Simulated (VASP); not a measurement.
# A VASP study of AlFe (LDA): structure first, properties next, part 4 of 4

Wanted: the relaxed cell of AlFe and its properties. The cell is invented: it takes the structure of a Materials Project entry for AlCo (space group 221 there), with some of its atoms replaced by other elements, volume scaled by an estimate. It may not be a known or stable phase. The atoms of the start are displaced at random from the sites of a Pm-3m cell.

VASP 6.6.1, plane waves and PAW; the level of theory is named at each step.

Still holding for the runs below: The cell holds one magnetic atom, so no antiferromagnetic order fits into it.

So far, moment of the cell, from the last line of the log (μB): step 2 (rough relaxation of the start cell) 0.501; step 3 (full relaxation (LDA)) 0.730; step 5 (band structure (LDA)) 0.73; step 6 (total and projected DOS (LDA)) 0.642; step 7 (core-level energies (LDA)) 0.730. The relaxed cell has a = 2.818 Å (conventional setting).

## (8) Zone-centre phonons (LDA)

Level of this step: LDA, spin-polarised from a ferromagnetic start; plane waves and PAW (Fe, Al); invented cell (VASP).

Zone-centre modes test whether the atoms sit at a minimum within this cell. IBRION = 8 takes the force constants from linear response, which needs tightly converged orbitals.

Input file INCAR:

```
SYSTEM = AlFe
PREC = Accurate
ENCUT = 400
EDIFF = 1E-08
NELM = 100
ISMEAR = 1
SIGMA = 0.2
LREAL = .FALSE.
ALGO = Normal
GGA = CA
NBANDS = 12
ISPIN = 2
MAGMOM = 0.74 -0.018
LMAXMIX = 4
LORBIT = 11
LWAVE = .FALSE.
LCHARG = .FALSE.
IBRION = 8
ISIF = 2
```

Input file POSCAR:

```
AlFe
1.0
    2.8177827589      0.0000000000      0.0000000000
    0.0000000000      2.8177827589      0.0000000000
    0.0000000000      0.0000000000      2.8177827589
Fe Al
1 1
Direct
    0.5000000000      0.5000000000      0.5000000000
    0.0000000000      0.0000000000      0.0000000000
```

Input file KPOINTS:

```
Automatic mesh
0
Gamma
14 14 14
0 0 0
```

PAW data sets: Fe and Al (LDA family, release 64).

Launch:

```
$ mpirun -np 1 vasp_std
```

What it wrote:

```text
[... set-up lines as in an earlier step ...]
 entering main loop
       N       E                     dE             d eps       ncg     rms          rms(c)
DAV:   1     0.248110198782E+02    0.24811E+02   -0.38410E+03  5988   0.730E+02
DAV:   2    -0.150580900629E+02   -0.39869E+02   -0.36449E+02  5880   0.152E+02
DAV:   3    -0.161751912484E+02   -0.11171E+01   -0.11031E+01  7156   0.310E+01
DAV:   4    -0.161905526823E+02   -0.15361E-01   -0.15355E-01  6368   0.317E+00
DAV:   5    -0.161909552739E+02   -0.40259E-03   -0.40258E-03  7220   0.578E-01    0.141E+01
DAV:   6    -0.175934111726E+02   -0.14025E+01   -0.47482E+01  6468   0.102E+02    0.161E+01
DAV:   7    -0.143801751582E+02    0.32132E+01   -0.26638E+01  6580   0.648E+01    0.254E+00
DAV:   8    -0.143334454199E+02    0.46730E-01   -0.18241E-01  7300   0.430E+00    0.138E+00
DAV:   9    -0.143178902080E+02    0.15555E-01   -0.43420E-02  7512   0.257E+00    0.671E-01
DAV:  10    -0.143182714301E+02   -0.38122E-03   -0.10552E-03  6840   0.391E-01    0.392E-01
DAV:  11    -0.143197634609E+02   -0.14920E-02   -0.20578E-03  7844   0.557E-01    0.314E-01
DAV:  12    -0.143199692408E+02   -0.20578E-03   -0.80222E-03  7068   0.122E+00    0.306E-01
DAV:  13    -0.143206435058E+02   -0.67427E-03   -0.15957E-03  6960   0.562E-01    0.367E-02
DAV:  14    -0.143206494713E+02   -0.59654E-05   -0.17308E-05  8540   0.554E-02    0.162E-02
DAV:  15    -0.143206493182E+02    0.15306E-06   -0.48142E-07  7708   0.922E-03    0.750E-03
DAV:  16    -0.143206491796E+02    0.13861E-06   -0.14477E-07  6552   0.490E-03    0.453E-03
DAV:  17    -0.143206493408E+02   -0.16122E-06   -0.18273E-07  6504   0.567E-03    0.157E-03
DAV:  18    -0.143206493578E+02   -0.17010E-07   -0.30526E-08  3628   0.227E-03    0.373E-04
DAV:  19    -0.143206493576E+02    0.20600E-09   -0.47033E-09  3140   0.683E-04
   1 F= -.14320649E+02 E0= -.14321431E+02  d E =0.234609E-02  mag=     0.6035
 Linear response reoptimize wavefunctions to high precision
DAV:   1    -0.143206493577E+02   -0.89699E-10   -0.10896E-09  4452   0.415E-04
DAV:   2    -0.143206493577E+02   -0.94360E-11   -0.44890E-11  3144   0.654E-05
 Linear response DOF=           2
 Linear response progress:
  Degree of freedom:   1/  2
       N       E                     dE             d eps       ncg     rms          rms(c)
RMM:   1    -0.165026721788E+00   -0.16503E+00   -0.75779E-02 21362   0.229E+00
RMM:   2    -0.165199140847E+00   -0.17242E-03   -0.12391E-03 18955   0.403E-01    0.260E-01
RMM:   3    -0.165008981032E+00    0.19016E-03   -0.41678E-04 20987   0.151E-01    0.135E-01
RMM:   4    -0.165072801970E+00   -0.63821E-04   -0.11715E-04 22569   0.743E-02    0.816E-02
RMM:   5    -0.165293051977E+00   -0.22025E-03   -0.88518E-05 22476   0.678E-02    0.105E-02
RMM:   6    -0.165279911396E+00    0.13141E-04   -0.22143E-06 21594   0.125E-02    0.436E-03
RMM:   7    -0.165268314077E+00    0.11597E-04   -0.16357E-07 19403   0.463E-03    0.274E-03
RMM:   8    -0.165256387473E+00    0.11927E-04   -0.59137E-08 18767   0.353E-03    0.131E-03
RMM:   9    -0.165252501522E+00    0.38860E-05   -0.31878E-08 21754   0.171E-03    0.243E-04
RMM:  10    -0.165253210503E+00   -0.70898E-06   -0.91611E-09 23337   0.386E-04    0.884E-05
RMM:  11    -0.165253452808E+00   -0.24230E-06   -0.67026E-09 23037   0.151E-04    0.467E-05
RMM:  12    -0.165253568608E+00   -0.11580E-06   -0.67044E-09 22397   0.154E-04    0.184E-05
RMM:  13    -0.165253524707E+00    0.43901E-07   -0.66676E-09 23417   0.737E-05    0.109E-05
RMM:  14    -0.165253468714E+00    0.55993E-07   -0.66559E-09 22657   0.722E-05    0.143E-06
RMM:  15    -0.165253466839E+00    0.18753E-08   -0.66405E-09 21881   0.552E-05    0.720E-07
 first order change of Fermi-energy   0.30134E-02
 force on displaced ion       1 direction 1 :  -8.958   0.000  -0.000
 Linear response progress:
  Degree of freedom:   2/  2
       N       E                     dE             d eps       ncg     rms          rms(c)
RMM:   1    -0.597997585167E-02   -0.59800E-02    0.13759E-03 29751   0.648E-01
RMM:   2    -0.572173511439E-02    0.25824E-03    0.10209E-06 19277   0.298E-01    0.640E-02
RMM:   3    -0.574723267755E-02   -0.25498E-04   -0.23380E-04 22076   0.112E-01    0.314E-02
RMM:   4    -0.582389379124E-02   -0.76661E-04   -0.39537E-05 22042   0.487E-02    0.771E-03
RMM:   5    -0.583418168129E-02   -0.10288E-04   -0.36244E-06 22722   0.127E-02    0.476E-03
RMM:   6    -0.583545550998E-02   -0.12738E-05   -0.29920E-07 22432   0.408E-03    0.209E-03
RMM:   7    -0.583568899406E-02   -0.23348E-06   -0.30439E-08 20051   0.172E-03    0.580E-04
RMM:   8    -0.583572614232E-02   -0.37148E-07   -0.54769E-09 20690   0.778E-04    0.432E-04
RMM:   9    -0.583578567301E-02   -0.59531E-07    0.11745E-09 23382   0.263E-04    0.339E-04
RMM:  10    -0.583581756556E-02   -0.31893E-07   -0.74399E-10 22793   0.845E-05    0.141E-04
RMM:  11    -0.583578128679E-02    0.36279E-07   -0.23635E-10 22995   0.396E-05    0.780E-06
RMM:  12    -0.583577506970E-02    0.62171E-08   -0.23630E-10 23564   0.187E-05    0.443E-06
 first order change of Fermi-energy  -0.22139E-03
 force on displaced ion       2 direction 1 :  -8.966   0.000  -0.000
 Linear response finished
```

Run time: 2.2 min. Hardware: 1 MPI rank of Intel Xeon Platinum 8488C (Sapphire Rapids), shared host; peak memory 0.3 GiB.

OUTCAR, selected parts (step 8):

```text
   k-points           NKPTS =    120   k-points in BZ     NKDIM =    120   number of bands    NBANDS=     12

   NELECT =      11.0000    total number of electrons

  Total       -0.0618814     -0.0618814     -0.0618814      0.0000000     -0.0000000      0.0000000
  in kB       -4.4314717     -4.4314717     -4.4314717      0.0000000     -0.0000000      0.0000000
  external PRESSURE =      -4.4314717 kB  Pullay stress =       0.0000000 kB

 Eigenvectors and eigenvalues of the dynamical matrix
 ----------------------------------------------------

   1 f  =   10.973501 THz    68.948542 2PiTHz  366.036604 cm-1    45.382734 meV
             X         Y         Z           dx          dy          dz
      1.408891  1.408891  1.408891    -0.570557   -0.000000    0.000000
      0.000000  0.000000  0.000000     0.821258   -0.000000    0.000000

   2 f  =   10.973501 THz    68.948542 2PiTHz  366.036604 cm-1    45.382734 meV
             X         Y         Z           dx          dy          dz
      1.408891  1.408891  1.408891     0.000000   -0.570557   -0.000000
      0.000000  0.000000  0.000000     0.000000    0.821258   -0.000000

   3 f  =   10.973501 THz    68.948542 2PiTHz  366.036604 cm-1    45.382734 meV
             X         Y         Z           dx          dy          dz
      1.408891  1.408891  1.408891    -0.000000    0.000000   -0.570557
      0.000000  0.000000  0.000000     0.000000    0.000000    0.821258

   4 f/i=    0.002480 THz     0.015583 2PiTHz    0.082728 cm-1     0.010257 meV
             X         Y         Z           dx          dy          dz
      1.408891  1.408891  1.408891    -0.679365    0.412486   -0.206840
      0.000000  0.000000  0.000000    -0.471979    0.286568   -0.143699

   5 f/i=    0.002480 THz     0.015583 2PiTHz    0.082728 cm-1     0.010257 meV
             X         Y         Z           dx          dy          dz
      1.408891  1.408891  1.408891    -0.441355   -0.688285    0.077034
      0.000000  0.000000  0.000000    -0.306625   -0.478176    0.053518

   6 f/i=    0.002480 THz     0.015583 2PiTHz    0.082728 cm-1     0.010257 meV
             X         Y         Z           dx          dy          dz
      1.408891  1.408891  1.408891     0.134659   -0.174883   -0.791042
      0.000000  0.000000  0.000000     0.093552   -0.121498   -0.549565

 ELASTIC MODULI CONTR FROM IONIC RELAXATION (kBar)
 Direction    XX          YY          ZZ          XY          YZ          ZX
 --------------------------------------------------------------------------------
 XX           0.0000      0.0000      0.0000      0.0000      0.0000      0.0000
 YY           0.0000      0.0000      0.0000      0.0000      0.0000      0.0000
 ZZ           0.0000      0.0000      0.0000      0.0000      0.0000      0.0000
 XY           0.0000      0.0000      0.0000      0.0000      0.0000      0.0000
 YZ           0.0000      0.0000      0.0000      0.0000      0.0000      0.0000
 ZX           0.0000      0.0000      0.0000      0.0000      0.0000      0.0000
 --------------------------------------------------------------------------------

 magnetization (x)
# of ion       s       p       d       tot
------------------------------------------
    1       -0.001   0.007   0.612   0.618
    2       -0.005  -0.010   0.000  -0.015
--------------------------------------------------
tot         -0.006  -0.003   0.612   0.603

[... 7 parts as in an earlier step ...]

[... 4 further parts left out ...]
```

Energies printed during the response cycles are not total energies of the cell.

This step gave:

```
irreducible k-points                              : 120
pressure of the cell                              : -0.4431 GPa
largest force of the cell                         : 0 eV/Å
Fermi energy                                      : 8.380 eV
moment of the cell, from the last line of the log : 0.6035 μB
```

Spin moment in the PAW sphere by atom:

| atom | spin moment in the PAW sphere (μB) |
| --- | --- |
| Fe1 | 0.618 |
| Al2 | -0.015 |

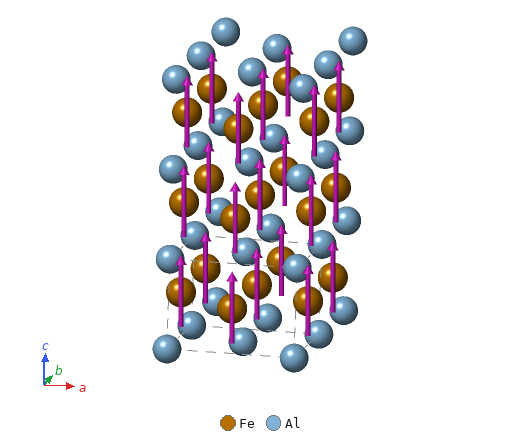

Spin moment in the PAW sphere as arrows, the longest 0.618 μB. Up and down stand for the sign. Arrows give size and sign along the axis of quantisation, drawn up and down the page. 1×2×3 conventional cells are drawn. Some periodic images of atoms are drawn too.

The modes at Γ (shares of kinetic energy by element, %):

| mode | frequency (cm⁻¹) | symmetry | Fe % | Al % |
| --- | --- | --- | --- | --- |
| 1 | -0.1 | acoustic | 67 | 33 |
| 2 | -0.1 | acoustic | 67 | 33 |
| 3 | -0.1 | acoustic | 67 | 33 |
| 4 | 366.0 | T1u | 33 | 67 |
| 5 | 366.0 | T1u | 33 | 67 |
| 6 | 366.0 | T1u | 33 | 67 |

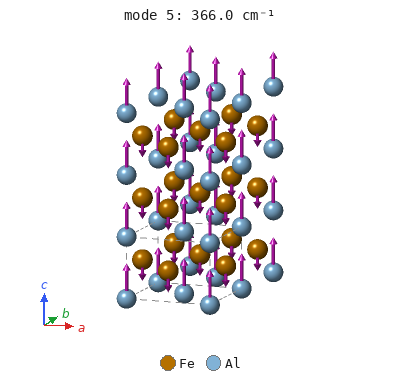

Displacement patterns of mode 5 at Γ; arrows are exaggerated. 1×2×3 conventional cells are drawn. Some periodic images of atoms are drawn too.

The three acoustic modes lie within 0.1 cm⁻¹ of zero, and all others are real. By the characters of their eigenvectors the optical modes sort into (cm⁻¹) infrared active: T1u 366.

## (9) Elastic tensor by finite strains (LDA)

IBRION = 6 with ISIF = 3 strains the cell both ways at fixed fractional positions, and adds the ions' share afterwards from the force constants. Stress converges slowly with the basis, so the cutoff is raised.

INCAR, as its differences from that of step 8:

```diff
@@ -2,4 +2,4 @@
 PREC = Accurate
-ENCUT = 400
-EDIFF = 1E-08
+ENCUT = 500
+EDIFF = 1E-07
 NELM = 100
@@ -17,3 +17,6 @@
 LCHARG = .FALSE.
-IBRION = 8
-ISIF = 2
+IBRION = 6
+NFREE = 2
+POTIM = 0.015
+ISIF = 3
+NSW = 1
```

POSCAR is that of step 8.

Input file KPOINTS:

```
Automatic mesh
0
Gamma
25 25 25
0 0 0
```

Launch:

```
$ mpirun -np 1 vasp_std
```

What it wrote:

```text
[... set-up lines as in an earlier step ...]
 entering main loop
       N       E                     dE             d eps       ncg     rms          rms(c)
DAV:   1     0.307404191307E+02    0.30740E+02   -0.44428E+03 22292   0.882E+02
DAV:   2    -0.147389432824E+02   -0.45479E+02   -0.41688E+02 22240   0.166E+02
DAV:   3    -0.161685868164E+02   -0.14296E+01   -0.14031E+01 26676   0.359E+01
DAV:   4    -0.161891135950E+02   -0.20527E-01   -0.20515E-01 24476   0.370E+00
[...]
DAV:  16    -0.143204952981E+02    0.57917E-06   -0.16060E-06 25136   0.147E-02    0.784E-03
DAV:  17    -0.143204957411E+02   -0.44296E-06   -0.42421E-07 13864   0.907E-03    0.354E-03
DAV:  18    -0.143204958371E+02   -0.96023E-07   -0.21363E-07 11980   0.585E-03
   1 F= -.14320496E+02 E0= -.14321430E+02  d E =0.280299E-02  mag=     0.6176
[... from here on, the cycles between the ionic steps are left out ...]
   2 F= -.14315626E+02 E0= -.14316591E+02  d E =0.289455E-02  mag=     0.6339
   3 F= -.14315807E+02 E0= -.14316643E+02  d E =0.250728E-02  mag=     0.5998
   4 F= -.14315627E+02 E0= -.14316591E+02  d E =0.289470E-02  mag=     0.6340
   5 F= -.14315807E+02 E0= -.14316643E+02  d E =0.250728E-02  mag=     0.5998
   6 F= -.14315626E+02 E0= -.14316591E+02  d E =0.289469E-02  mag=     0.6340
   7 F= -.14315807E+02 E0= -.14316643E+02  d E =0.250728E-02  mag=     0.5998
   8 F= -.14317996E+02 E0= -.14318932E+02  d E =0.280731E-02  mag=     0.6176
   9 F= -.14317996E+02 E0= -.14318932E+02  d E =0.280760E-02  mag=     0.6177
  10 F= -.14317996E+02 E0= -.14318932E+02  d E =0.280762E-02  mag=     0.6177
  11 F= -.14317996E+02 E0= -.14318932E+02  d E =0.280760E-02  mag=     0.6177
  12 F= -.14317996E+02 E0= -.14318932E+02  d E =0.280765E-02  mag=     0.6177
  13 F= -.14317996E+02 E0= -.14318932E+02  d E =0.280760E-02  mag=     0.6177
  14 F= -.14319487E+02 E0= -.14320421E+02  d E =0.280302E-02  mag=     0.6176
  15 F= -.14319486E+02 E0= -.14320421E+02  d E =0.280309E-02  mag=     0.6176
  16 F= -.14319489E+02 E0= -.14320423E+02  d E =0.280328E-02  mag=     0.6176
[...]
hard stop encountered!  aborting job ...
[...]
|     The electronic self-consistency was not achieved in the given           |
[...]
soft stop encountered!  aborting job ...
  17 F= -.14319489E+02 E0= -.14320423E+02  d E =0.280212E-02  mag=     0.6176
 deleting file STOPCAR
```

The job ended after 80 min (1 MPI rank; peak memory 2.9 GiB).

The run was stopped at its time limit, by a STOPCAR file.

More ranks or a longer limit would be the way on.

## (10) What came out

- relaxed volume: 11.19 Å³/atom
- relaxed conventional cell a, b, c: 2.818, 2.818, 2.818 Å
- space group after relaxing, within 0.02 Å: Pm-3m (No. 221)
- moment of the cell (8×8×8 mesh): 0.730 μB
- largest site moment (8×8×8 mesh): 0.74 μB on Fe1
- band gap: none, a metal
- DOS at the Fermi level: 2.24 states/eV/cell
- shallowest level of the frozen cores: Fe1 3p, 51.9 eV deep
- highest zone-centre mode: 366 cm⁻¹

**Reading.** With LDA, AlFe relaxes to 11.19 Å³/atom in space group Pm-3m, comes out as a metal and keeps moments of up to 0.74 μB (8×8×8 mesh). Not obtained: elastic tensor by finite strains (LDA), because the run hit its time limit. Band structure (LDA), spin up: Of the bands kept, 3 cross the Fermi level on this path. Band structure (LDA), spin down: Of the bands kept, 3 cross the Fermi level on this path. Zone-centre phonons (LDA): The highest mode in this list at Γ, 366.0 cm⁻¹, has its largest share on Al (67 % of the kinetic energy). The k-sampling is coarse for a metal, so the Fermi level, moments, pressures and the shape of the cell carry errors. Only the typed magnetic starts were tried, so the magnetic ground state may differ and with it the other results. Modes at Γ alone can't show that the crystal is stable at other wave vectors. No search among competing phases was made. All values are for a static lattice at zero temperature.

[Lines on the potential files, build, host, timing and source positions are cut from VASP's logs without a mark.]

[Logs are printed without paths, hosts, clocks, repeated set-up lines and the standing remarks that a program may print on its own settings, such as how far it seeks lower states.]

[Hosts, paths, dates, database ids (printed as entryN), source tags and the programs' standing remarks are cut or masked in the printed files.]

[A measured line is paired with the nearest computed mode of its activity, which favours agreement.]

[In band tables of VASP the shares of atoms and orbitals are scaled to a sum of 1 inside the atoms' spheres.]
